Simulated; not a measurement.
**SiNiGe4: a trial structure relaxed**

Where does this trial cell of SiNiGe4 go when cell and atoms are let free?

Computed with an electronic-structure code (DFT PBE, scalar-relativistic, plane waves, PAW, unless a step's input says otherwise).

## Step 1: The structure to begin with

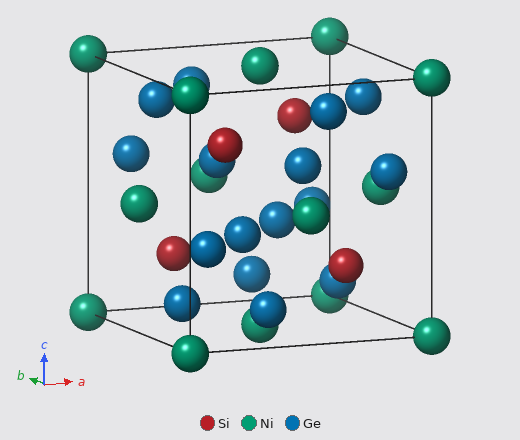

The starting structure, seen slightly off an axis (silicon red, nickel teal, germanium blue). Atoms on the faces are drawn again on the opposite ones. The cell drawn here is the conventional one.

Structure file:

```cif
data_structure
_symmetry_space_group_name_H-M 'P 1'
_symmetry_Int_Tables_number 1
_cell_length_a 5.3576
_cell_length_b 5.3576
_cell_length_c 5.3576
_cell_angle_alpha 60.000
_cell_angle_beta 60.000
_cell_angle_gamma 60.000
_cell_volume 108.74
loop_
_atom_site_label
_atom_site_type_symbol
_atom_site_fract_x
_atom_site_fract_y
_atom_site_fract_z
_atom_site_occupancy
Si1 Si 0.25000 0.25000 0.25000 1
Ni1 Ni 0.00000 0.00000 0.00000 1
Ge1 Ge 0.62487 0.12538 0.62487 1
Ge2 Ge 0.62487 0.62487 0.12538 1
Ge3 Ge 0.62487 0.62487 0.62487 1
Ge4 Ge 0.12538 0.62487 0.62487 1
```

Recipe of the guess: species swapped into a database cell of PrDyAl4 (F-43m, No. 216), with Ni on the Pr sites, Si on the Dy sites and Ge on the Al sites. Lengths come from tabulated atomic sizes and are only a guess.

## Step 2: Probe: one point on a coarse mesh

input.yaml

```yaml
crystal:
  lattice:
    - [0.0, 3.78840895, 3.78840895]
    - [3.78840895, 0.0, 3.78840895]
    - [3.78840895, 3.78840895, 0.0]
  atoms:
    - { symbol: Si, position: [0.25, 0.25, 0.25] }
    - { symbol: Ni, position: [0.0, 0.0, 0.0], spin: 2.0 }
    - { symbol: Ge, position: [0.62487395, 0.12537816, 0.62487395] }
    - { symbol: Ge, position: [0.62487395, 0.62487395, 0.12537816] }
    - { symbol: Ge, position: [0.62487395, 0.62487395, 0.62487395] }
    - { symbol: Ge, position: [0.12537816, 0.62487395, 0.62487395] }
basis:
  ecutwfc: 420
kpoints:
  mp_grid: { grid: [4, 4, 4] }
hamiltonian:
  xc: pbe
scf:
  occupations: { method: gaussian, width: 0.1 }
  lower_state_search: "off"
output:
  forces: true
  stress: true
  eigenvalues: true
  populations: true
magnetization:
  spin_polarized: true
```

Run with:

```bash
$ dft run input.yaml --threads 1 --pin off --max-ram 2560MiB --backend cpu --events-out ev --progress --plain --runs-dir out
```

Log, shortened:

```text
Warning: RAYON_NUM_THREADS=1 ignored (pool sized by the plan → 1); use --threads N
[...]
Pseudopotentials: kind: paw
Pseudopotential: Si, paw, valence charge 4, recommended cutoff 420 eV (normal), Si.paw
Pseudopotential: Ni, paw, valence charge 18, recommended cutoff 420 eV (normal), Ni.paw
Pseudopotential: Ge, paw, valence charge 14, recommended cutoff 420 eV (normal), Ge.paw
Functional definition: PBE
[...]
Crystal: 6 atoms, lattice volume = 108.743 Å³
Basis set: ecut = 420 eV, 2109 PW (Γ), exchange–correlation on 72×72×72 points (8 copies of the dense FFT grid, shifted against one another)
Bands: 48, of which v1, the nominal top of the filled ones, is band 39 counted from 1 (38 counted from 0)
Symmetry: 24 space group operations
Space group: F-43m (ITA 216), of the structure as read, at distance tolerance 4.8e-5 Å
Magnetic group: BNS 216.74 (UNI 1576), of the structure as read, at distance tolerance 4.8e-5 Å
k-points: 8 of 64 (time reversal used)
[...]
Starting moments: Σ|m| = 2 μB on 1 of 6 sites
[...]
SCF iter   1: F=—  HF=-23652.919259 eV  |F-HF|=—  |Δ(HF+E_count)|=         —  Δρ=1.55e-1 (↑1.42e-2 ↓1.55e-1)  dr2=2.10e1  dr2_m=6.50e0  M=0.162 μB ∫|m|=0.227 μB  β_m=0.30  ethr=3.10e-3  ⟨swp⟩=6.1  Hψ=2595  notcnv=0
[...]
spin=Collinear: Kerker preconditioning applied to the charge; magnetization (m = ρ↑ − ρ↓) channel mixes plain (no charge-response kernel on spin).
[...]
WARN: the starting moments were not kept: the SCF closed with an absolute magnetisation of 3.8e-6 μB, where they sum to 2 μB in size (1 site). That is at most 0.1 of that sum. Measured as dr2_m measures the in/out step, that magnetisation stands 9.6e-13 eV from none, at or under the [...]
SCF converged after 22 iterations
Magnetization: 0.0000 μB (39.0000 up, 39.0000 down)
Absolute magnetization: 0.0000 μB (∫|ρ↑−ρ↓|, with the PAW one-centre terms)
Spin contamination: 0.0000 ħ² per cell (⟨S²⟩ above its minimum at these occupations)
Per-site moments (μB) at R_I (Å): [(1.4080593827976604e-6, 1.2956192765248145), (-5.138646556774355e-7, 1.2958568488567737), (-2.9925793098974516e-9, 1.1038946709520254), (-2.9925794696577908e-9, 1.1038946709520254), (-2.992578584222322e-9, 1.1038946709520254), (-2.9925794183055734e-9, [...]
Free energy (F): -23651.069912 eV
[...]
E sigma→0 (E₀):  -23651.057665 eV
Entropy (-TS):   -0.024494 eV (-4.082 meV/atom)
Fermi energy:    10.962283 eV
[...]
--- Forces (eV/Å), atoms counted from 1 ---
  atom   1  Si    -0.00000000     0.00000000    -0.00000000
  atom   2  Ni     0.00000000     0.00000000    -0.00000000
  atom   3  Ge    -0.05832832     0.05832832    -0.05832832
  atom   4  Ge    -0.05832832    -0.05832832     0.05832832
  atom   5  Ge     0.05832832     0.05832832     0.05832832
  atom   6  Ge     0.05832832    -0.05832832    -0.05832832
[...]
--- Stress (GPa, compression-positive) ---
        1.697599      -0.000000      -0.000000
        0.000000       1.697599       0.000000
       -0.000000       0.000000       1.697599
  P = ⅓ Tr σ = 1.6976 GPa (16.976 kbar)
--- Band table (eV; the first three rows and the last of 16) ---
[...]
--- Löwdin populations: 6 sites ---
  site symbol       q [e]    m [muB]
     0     Si      4.1243     0.0000
     1     Ni     17.4969    -0.0000
     2     Ge     14.0057    -0.0000
     3     Ge     14.0057    -0.0000
     4     Ge     14.0057    -0.0000
     5     Ge     14.0057    -0.0000
  spilling = 0.004562 (of n_electrons = 78.000000)
```

Wall time 18 s (1 thread of Arm Neoverse V1, shared host); peak memory 0.38 GiB.

Site by site:

```tsv
atom	Löwdin electrons
Si1	4.12
Ni2	17.50
Ge3	14.01
Ge4	14.01
Ge5	14.01
Ge6	14.01
```

The Löwdin counts miss 0.36 of the 78 electrons, which the atomic orbitals do not span, so they are no charges.

Read-out: pressure 1.7 GPa, largest force 0.10 eV/Å, gap on this mesh none (metal). The relaxation goes to the converged mesh at once.

## Step 3: Final relaxation

input.yaml

```yaml
crystal:
  lattice:
    - [0.0, 3.78840895, 3.78840895]
    - [3.78840895, 0.0, 3.78840895]
    - [3.78840895, 3.78840895, 0.0]
  atoms:
    - { symbol: Si, position: [0.25, 0.25, 0.25] }
    - { symbol: Ni, position: [0.0, 0.0, 0.0] }
    - { symbol: Ge, position: [0.62487395, 0.12537816, 0.62487395] }
    - { symbol: Ge, position: [0.62487395, 0.62487395, 0.12537816] }
    - { symbol: Ge, position: [0.62487395, 0.62487395, 0.62487395] }
    - { symbol: Ge, position: [0.12537816, 0.62487395, 0.62487395] }
basis:
  ecutwfc: 420
kpoints:
  mp_grid: { grid: [8, 8, 8] }
hamiltonian:
  xc: pbe
scf:
  occupations: { method: gaussian, width: 0.1 }
output:
  forces: true
  stress: true
  eigenvalues: true
relax:
  adjacent_minimum: "off"
  f_tol: 0.01
  max_steps: 80
  cell: { stress_tol: 0.05 }
```

Run with:

```bash
$ dft run input.yaml --threads 1 --pin off --max-ram 2560MiB --backend cpu --events-out ev --progress --plain --runs-dir out
```

Log:

```text
Warning: RAYON_NUM_THREADS=1 ignored (pool sized by the plan → 1); use --threads N
Engine: dft, aarch64-unknown-linux-gnu
[... 5 set-up lines as earlier in the session ...]
  parameter kappa = 0.804
  parameter beta = 0.06672455060314922
  exchange = pbe_x(kappa = kappa, mu = beta*pi^2/3)
  correlation = pbe_c(beta = beta)
Crystal: 6 atoms, lattice volume = 108.743 Å³
Basis set: ecut = 420 eV, 2109 PW (Γ), exchange–correlation on 72×72×72 points (8 copies of the dense FFT grid, shifted against one another)
Bands: 47, of which v1, the nominal top of the filled ones, is band 39 counted from 1 (38 counted from 0)
[... 2 set-up lines as earlier in the session ...]
k-points: 29 of 512 (time reversal used)
Non-local potential: Si, projectors of the file, l = 0: 2, l = 1: 2, l = 2: 2
Non-local potential: Ni, projectors of the file, l = 0: 3, l = 1: 2, l = 2: 3, l = 3: 1
Non-local potential: Ge, projectors of the file, l = 0: 2, l = 1: 2, l = 2: 3, l = 3: 1
PAW form: soft (Blöchl's): semilocal exchange-correlation on the pseudo side does not see the compensation charge
PAW one-centre angular grid: Si, 110 points (default); XC on 64 Gauss nodes
PAW one-centre angular grid: Ni, 590 points (default); XC on 64 Gauss nodes
PAW one-centre angular grid: Ge, 590 points (default); XC on 64 Gauss nodes
Initial density: superposition of atomic densities (neutral atoms: chi_scale 0, normalization atom), corrected by the library's trained network
Initial wavefunctions: pseudopotential atomic-orbital guess
Functional: x = pbe(κ = 0.804, μ = 0.2195149727645171), c = pbe(β = 0.06672455060314922)
SCF iter   1: F=—  HF=-23651.289754 eV  |F-HF|=—  |Δ(HF+E_count)|=         —  Δρ=5.31e-3  dr2=2.99e-2  ethr=1.77e-3  ⟨swp⟩=6.0  Hψ=4826  notcnv=0
preconditioner: auto → Kerker (q_TF=auto, 2.581 Å⁻¹)  [metal: Δε(μ)=0.025 eV  Ē_g=18.465 eV  σ=0.100 eV  W_gap=0.14  n_scr=26 (ndim 8)  ℏωp=29.8 eV  f_vac=0.000  D(μ)=4.69/eV (n_scr^D=50)]
SCF iter   2: F=—  HF=-23651.289175 eV  |F-HF|=—  |Δ(HF+E_count)|=   5.79e-4  Δρ=2.13e-3  dr2=6.23e-3  ethr=3.83e-5  ⟨swp⟩=1.6  Hψ=1635  notcnv=0
SCF iter   3: F=—  HF=-23651.288598 eV  |F-HF|=—  |Δ(HF+E_count)|=   5.77e-4  Δρ=4.98e-4  dr2=4.59e-4  ethr=7.99e-6  ⟨swp⟩=1.1  Hψ=1304  notcnv=0
SCF iter   4: F=—  HF=-23651.288535 eV  |F-HF|=—  |Δ(HF+E_count)|=   6.28e-5  Δρ=2.27e-4  dr2=5.23e-5  ethr=5.88e-7  ⟨swp⟩=2.0  Hψ=1645  notcnv=0
SCF iter   5: F=—  HF=-23651.288549 eV  |F-HF|=—  |Δ(HF+E_count)|=   1.43e-5  Δρ=6.74e-5  dr2=3.89e-6  ethr=6.70e-8  ⟨swp⟩=2.0  Hψ=1879  notcnv=0
SCF iter   6: F=—  HF=-23651.288547 eV  |F-HF|=—  |Δ(HF+E_count)|=   2.97e-6  Δρ=9.87e-6  dr2=1.69e-7  ethr=4.99e-9  ⟨swp⟩=2.0  Hψ=2320  notcnv=0
SCF iter   7: F=-23651.288547 eV  HF=-23651.288547 eV  |F-HF|=5.04e-9  |Δ(HF+E_count)|=   4.38e-8  Δρ=3.14e-6  dr2=1.17e-8  ethr=1.28e-10  ⟨swp⟩=7.2  Hψ=5584  notcnv=0
SCF 1 converged in 7 iterations: F = -23651.288547 eV  dr2 = 1.17e-8
relax step   1: F+E_penalty+E_count = -23651.28854655 eV  Δ(F+E_penalty+E_count) = +0.000e0 eV  max|allowed force component| = 3.433e-2 eV/Å  Δτ_max = 0.0000 Å  P = +1.349 GPa  Ω = 108.743 Å³  (7 SCF iters, dr2 threshold 1.00e-7 eV, accepted)
Crystal: 6 atoms, lattice volume = 110.919 Å³
Initial density: handed on by an earlier stage of this run
Initial wavefunctions: those handed on with the density
iter 1 solved again at ethr=5.01e-5 eV; its pass at ethr=3.10e-3 eV (dr2=3.91e-2 eV) is discarded
SCF iter   1: F=—  HF=-23651.298808 eV  |F-HF|=—  |Δ(HF+E_count)|=         —  Δρ=5.51e-3  dr2=3.52e-2  ethr=5.01e-5  ⟨swp⟩=1.0  Hψ=5886  notcnv=0
preconditioner: auto → Kerker (q_TF=auto, 2.573 Å⁻¹)  [metal: Δε(μ)=0.016 eV  Ē_g=18.416 eV  σ=0.100 eV  W_gap=0.09  n_scr=26 (ndim 8)  ℏωp=29.5 eV  f_vac=0.000  D(μ)=5.04/eV (n_scr^D=58)]
SCF iter   2: F=—  HF=-23651.297622 eV  |F-HF|=—  |Δ(HF+E_count)|=   1.19e-3  Δρ=2.46e-3  dr2=8.22e-3  ethr=4.52e-5  ⟨swp⟩=1.0  Hψ=1363  notcnv=0
SCF iter   3: F=—  HF=-23651.297217 eV  |F-HF|=—  |Δ(HF+E_count)|=   4.06e-4  Δρ=3.12e-4  dr2=1.96e-4  ethr=1.05e-5  ⟨swp⟩=1.0  Hψ=1363  notcnv=0
SCF iter   4: F=—  HF=-23651.297231 eV  |F-HF|=—  |Δ(HF+E_count)|=   1.44e-5  Δρ=9.36e-5  dr2=6.86e-6  ethr=2.52e-7  ⟨swp⟩=1.1  Hψ=1366  notcnv=0
SCF iter   5: F=—  HF=-23651.297231 eV  |F-HF|=—  |Δ(HF+E_count)|=   3.08e-7  Δρ=3.64e-5  dr2=1.04e-6  ethr=8.79e-9  ⟨swp⟩=2.0  Hψ=2276  notcnv=0
SCF iter   6: F=-23651.297230 eV  HF=-23651.297230 eV  |F-HF|=5.47e-8  |Δ(HF+E_count)|=   1.20e-6  Δρ=1.19e-5  dr2=1.98e-7  ethr=7.69e-10  ⟨swp⟩=5.0  Hψ=5712  notcnv=0
SCF 2 converged in 6 iterations: F = -23651.297230 eV  dr2 = 1.98e-7
relax step   2: F+E_penalty+E_count = -23651.29722959 eV  Δ(F+E_penalty+E_count) = -8.683e-3 eV  max|allowed force component| = 1.498e-3 eV/Å  Δτ_max = 0.0028 Å  P = -0.032 GPa  Ω = 110.919 Å³  energy of the carried Pulay correction = -4.311e-4 eV  (6 SCF iters, dr2 threshold 6.00e-7 eV, accepted)
Basis set: ecut = 420 eV, 2109 PW (Γ), exchange–correlation on 80×80×80 points (8 copies of the dense FFT grid, shifted against one another)
Initial wavefunctions: pseudopotential atomic-orbital guess (no wavefunctions were taken with the density)
iter 1 solved again at ethr=1.78e-7 eV; its pass at ethr=3.10e-3 eV (dr2=1.39e-4 eV) is discarded
SCF iter   1: F=—  HF=-23651.297018 eV  |F-HF|=—  |Δ(HF+E_count)|=         —  Δρ=3.56e-4  dr2=3.09e-6  ethr=1.78e-7  ⟨swp⟩=3.0  Hψ=7761  notcnv=0
preconditioner: auto → Kerker (q_TF=auto, 2.573 Å⁻¹)  [metal: Δε(μ)=0.016 eV  Ē_g=18.410 eV  σ=0.100 eV  W_gap=0.09  n_scr=26 (ndim 8)  ℏωp=29.5 eV  f_vac=0.000  D(μ)=4.86/eV (n_scr^D=50)]
SCF iter   2: F=—  HF=-23651.297480 eV  |F-HF|=—  |Δ(HF+E_count)|=   4.61e-4  Δρ=1.81e-4  dr2=8.82e-7  ethr=3.97e-9  ⟨swp⟩=1.7  Hψ=1923  notcnv=0
SCF iter   3: F=—  HF=-23651.297642 eV  |F-HF|=—  |Δ(HF+E_count)|=   1.62e-4  Δρ=1.20e-5  dr2=2.33e-8  ethr=1.13e-9  ⟨swp⟩=2.0  Hψ=2014  notcnv=0
SCF iter   4: F=—  HF=-23651.297642 eV  |F-HF|=—  |Δ(HF+E_count)|=   6.48e-7  Δρ=2.88e-6  dr2=1.77e-8  ethr=2.98e-11  ⟨swp⟩=2.1  Hψ=2059  notcnv=0
SCF iter   5: F=—  HF=-23651.297642 eV  |F-HF|=—  |Δ(HF+E_count)|=   1.66e-9  Δρ=5.66e-7  dr2=5.06e-10  ethr=2.27e-11  ⟨swp⟩=1.1  Hψ=1366  notcnv=0
SCF iter   6: F=—  HF=-23651.297642 eV  |F-HF|=—  |Δ(HF+E_count)|=  8.37e-11  Δρ=1.69e-7  dr2=6.54e-11  ethr=1.00e-12  ⟨swp⟩=4.1  Hψ=4902  notcnv=0
SCF iter   7: F=-23651.297642 eV  HF=-23651.297642 eV  |F-HF|=7.28e-12  |Δ(HF+E_count)|=  1.46e-11  Δρ=3.56e-8  dr2=1.41e-12  ethr=1.00e-12  ⟨swp⟩=4.0  Hψ=3898  notcnv=0
SCF 3 converged in 7 iterations: F = -23651.297642 eV  dr2 = 1.41e-12
relax step   3: F+E_penalty+E_count = -23651.29764239 eV  Δ(F+E_penalty+E_count) = -4.128e-4 eV  max|allowed force component| = 1.508e-3 eV/Å  Δτ_max = 0.0000 Å  P = -0.033 GPa  Ω = 110.919 Å³  stress off target by 3.31e-2 GPa  SCF on the basis re-selected at this cell (its energy is not comparable with the rows above)  (7 SCF iters)
basis re-selected at this cell: Δ(F+E_penalty+E_count) = -4.128e-4 eV, ΔP = -0.001 GPa vs the last step (what re-selecting the basis moved, of the pressure what is left beyond the Pulay correction that the steps carried, after the strain that the cell walked since its last selection, with what the two solves' SCF thresholds leave and, on support functions, any second-order correction that the steps lacked; it is no measure of the basis error at this ecutwfc). The dense FFT grid was sized anew with the basis: this SCF ran on 40×40×40 points, the steps before it on 36×36×36, so part of this shift can come from that change (see relax.cell in the input reference). This SCF's stress stands 3.31e-2 GPa from its target on what of the cell is left free (relax.cell.stress_tol is 5.00e-2 GPa) and its largest allowed force component is 1.51e-3 eV/Å (relax.f_tol is 1.00e-2 eV/Å): within both
SCF converged after 7 iterations
Free energy (F): -23651.297642 eV
Harris-Foulkes:  -23651.297642 eV  (|F-HF|=7.28e-12)
Internal energy: -23651.273360 eV  (E = F + TS)
E sigma→0 (E₀):  -23651.285501 eV
Entropy (-TS):   -0.024282 eV (-4.047 meV/atom)
Fermi energy:    10.476516 eV
--- Per-component energies (eV) ---
  E_band       = -878.049844
  E_kinetic    = 761.334030
  E_local      = -13979.609681  (includes V_loc(G=0)·N_el)
  E_nonlocal   = 2338.175939
  E_hartree    = 6093.583827
  E_xc         = -438.868459
  E_vxc        = -409.252243  (∫ρ·V_xc dr)
  E_paw        = -10219.519612  (= ΣΔE_a)
  E_vpaw       = -1775.867604  (= ΣTr[D̂ρ^β])
  E_aug_tail   = 0.002076  (compensation charges beyond the density's cutoff)
  E_ewald      = -8206.371480
  E_smearing   = -0.024282  (= −TS)
  E_closure    = -0.000000  (closes the sum)
  Σ components = -23651.297642   (vs F -23651.297642, Δ=0.00e0)
--- Forces (eV/Å), atoms counted from 1 ---
  atom   1  Si     0.00000000     0.00000000     0.00000000
  atom   2  Ni     0.00000000     0.00000000     0.00000000
  atom   3  Ge    -0.00150836     0.00150836    -0.00150836
  atom   4  Ge    -0.00150836    -0.00150836     0.00150836
  atom   5  Ge     0.00150836     0.00150836     0.00150836
  atom   6  Ge     0.00150836    -0.00150836    -0.00150836
  max |Σ_I F_I| component: 5.57e-17 eV/Å
--- Stress (GPa, compression-positive) ---
       -0.033096      -0.000000      -0.000000
       -0.000000      -0.033096       0.000000
       -0.000000       0.000000      -0.033096
  P = ⅓ Tr σ = -0.0331 GPa (-0.331 kbar)
--- Band table (eV; the first three rows and the last of 29) ---
  k-point 0: bands = ["-91.8135", "-52.2489", "-52.2489", "-52.2489", "-14.5190", "-14.4448", "-14.4448", "-14.4448", "-14.4411", "-14.4411", "-14.3394", "-14.3394", "-14.3394", "-14.2755", "-14.2755", "-14.2755", "-14.2677", "-14.2677", "-14.2472", "-14.2472", "-14.2472", "-14.1826", "-14.1826", "-14.1826", "-2.6755", "3.7985", "4.3026", "4.3026", "4.3026", "4.8189", "6.1691", "6.1691", "6.1691", "8.1058", "8.1058", "9.8171", "9.8171", "9.8171", "10.4724", "10.4724", "10.4724", "10.5619", "10.5619", "11.3123", "17.0178", "17.0178", "17.0178"]
  k-point 1: bands = ["-91.8135", "-52.2489", "-52.2489", "-52.2489", "-14.5122", "-14.4427", "-14.4422", "-14.4422", "-14.4339", "-14.4339", "-14.3393", "-14.3373", "-14.3373", "-14.2773", "-14.2773", "-14.2755", "-14.2689", "-14.2689", "-14.2557", "-14.2479", "-14.2479", "-14.1911", "-14.1911", "-14.1826", "-2.5730", "2.8275", "4.1715", "4.1715", "4.2091", "5.2391", "6.3554", "6.3554", "7.0786", "8.0786", "8.0786", "9.4635", "9.7079", "9.7079", "10.1563", "10.1563", "10.3187", "11.3575", "11.3575", "12.2104", "15.9374", "16.2174", "16.2174"]
  k-point 2: bands = ["-91.8135", "-52.2489", "-52.2489", "-52.2489", "-14.4958", "-14.4399", "-14.4399", "-14.4344", "-14.4089", "-14.4089", "-14.3391", "-14.3310", "-14.3310", "-14.2846", "-14.2846", "-14.2797", "-14.2756", "-14.2706", "-14.2706", "-14.2515", "-14.2515", "-14.2130", "-14.2130", "-14.1826", "-2.2749", "1.5849", "3.7876", "3.9329", "3.9329", "5.9718", "6.5860", "6.5860", "8.2683", "8.2683", "8.4293", "9.3369", "9.5732", "9.5732", "10.1270", "10.1270", "10.4452", "12.4736", "12.4736", "13.3764", "14.4771", "14.4771", "14.5261"]
  k-point 28: bands = ["-91.8135", "-52.2489", "-52.2489", "-52.2489", "-14.4200", "-14.4199", "-14.4151", "-14.4142", "-14.3505", "-14.3494", "-14.3410", "-14.3403", "-14.3130", "-14.3129", "-14.3094", "-14.3089", "-14.2915", "-14.2908", "-14.2738", "-14.2736", "-14.2533", "-14.2531", "-14.2392", "-14.2390", "-0.5605", "-0.5027", "1.6163", "2.5501", "4.9120", "6.6696", "7.1901", "7.4302", "9.3153", "9.3665", "9.4238", "9.5620", "9.6002", "10.5817", "10.6922", "11.0051", "11.6985", "12.1166", "12.4257", "13.3325", "13.9619", "14.8955", "15.1284"]
--- Relaxed structure (2 steps of the walk, 2 accepted, 1 SCFs on fresh bases) ---
  F+E_penalty+E_count = -23651.29764239 eV   max|allowed force component| = 1.508e-3 eV/Å   (the final SCF, on the basis selected at the relaxed cell)
  cell:  # Å, volume = 110.9189 Å³
    - [-1.7833802115134564e-34, 3.8135130822592522, 3.8135130822592522]
    - [3.8135130822592522, 2.292917414803015e-34, 3.8135130822592522]
    - [3.8135130822592522, 3.8135130822592522, 2.038148813158235e-34]
  atoms:
    - { symbol: Si, position: [0.25, 0.25, 0.25] }
    - { symbol: Ni, position: [2.1977933782069135e-17, 2.1958854494223944e-17, 2.1977933782069138e-17] }
    - { symbol: Ge, position: [0.6250892252018441, 0.12473232439446791, 0.6250892252018441] }
    - { symbol: Ge, position: [0.6250892252018441, 0.6250892252018441, 0.12473232439446791] }
    - { symbol: Ge, position: [0.6250892252018441, 0.6250892252018441, 0.6250892252018441] }
    - { symbol: Ge, position: [0.12473232439446791, 0.6250892252018441, 0.6250892252018441] }
```

Wall time 48 s (1 thread of Arm Neoverse V1, shared host); peak memory 0.43 GiB.

Relaxation path:

| step | E - E(step 1) (eV/cell) | largest force component (eV/Å) | pressure (GPa) | volume (Å³) |
| --- | --- | --- | --- | --- |
| 1 | 0.0000 | 0.0343 | 1.35 | 108.74 |
| 2 | -0.0087 | 0.0015 | -0.03 | 110.92 |
| 3 | -0.0091 | 0.0015 | -0.03 | 110.92 |

Step 1 is the start. Step 3 repeats the geometry before it on a plane-wave basis chosen anew for that cell, so its energy need not be comparable with the rows above.

Lengths and angles in the start's conventional setting:

|  | before | after | change |
| --- | --- | --- | --- |
| a (Å) | 7.577 | 7.627 | +0.7 % |
| b (Å) | 7.577 | 7.627 | +0.7 % |
| c (Å) | 7.577 | 7.627 | +0.7 % |
| volume (Å³/atom) | 18.12 | 18.49 | +2.0 % |
| shortest distance (Å) | 2.676 | 2.695 | +0.7 % |
| space group (0.01 Å) | F-43m | F-43m | same |

The run keeps the 24 symmetry operations of the start, so it could not have lowered the symmetry.

[end of part 1 of 2]
